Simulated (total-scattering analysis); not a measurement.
# Rock-salt MnO from 100 to 3190 K: peaks of G(r) and thermal motion

512 atoms of rock-salt MnO were heated step by step at zero pressure. The method: classical molecular dynamics, Morse and Coulomb pair potential with partial charges (Pedone, Malavasi, Menziani, Cormack and Segre, J. Phys. Chem. B 110, 11780 (2006)). On the left stands the X-ray G(r) at four temperatures, each an average over 5.2 ps, on the right the mean square displacement along one direction.

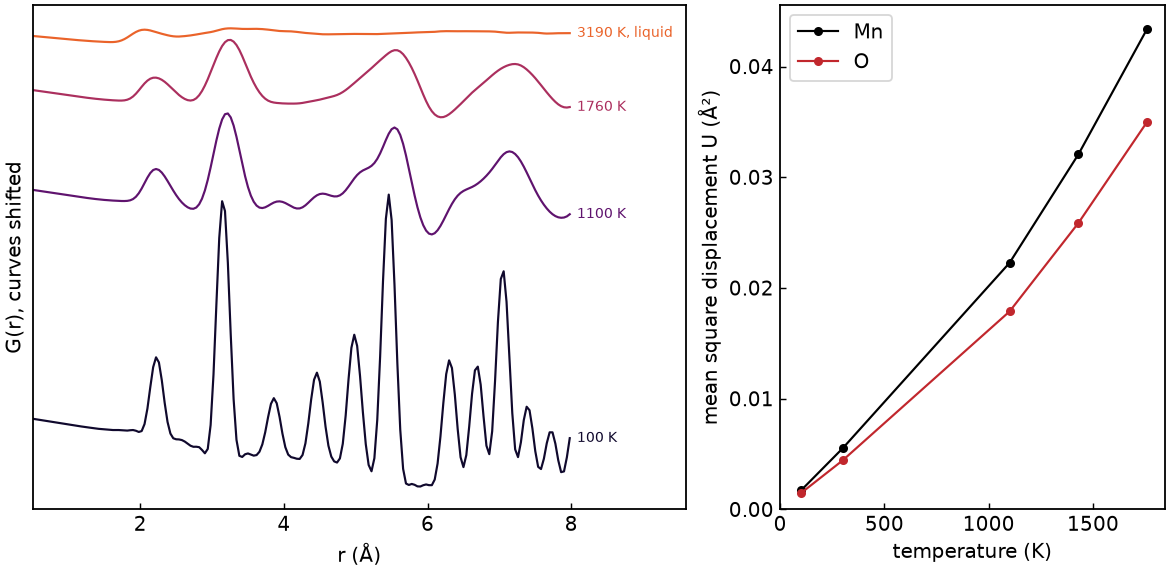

The peaks of G(r) are the distances between atoms; small ripples between them can come from the limited range of Q. Heating makes them wider and lower, since every atom swings further: U of Mn grows from 0.0055 Å² at 300 K to 0.043 Å² at 1760 K. Over that range T rises 5.9-fold and U 7.9-fold, more than in proportion, since the vibrations aren't quite harmonic. The motion is classical, so U goes to zero with the temperature; real atoms keep their zero-point motion. The crystal still holds at 1760 K, and the run at 3190 K is liquid. A periodic crystal has no surface where melting could begin and overheats, so these runs only say that the potential's melting point lies below 3190 K.

Values given without a source come from calculations.

Run time: 86 s on 1 thread of AMD EPYC 9R45 (Zen 5), shared host (LAMMPS, dynamics of 58029 steps in all, MnO, 512 atoms).
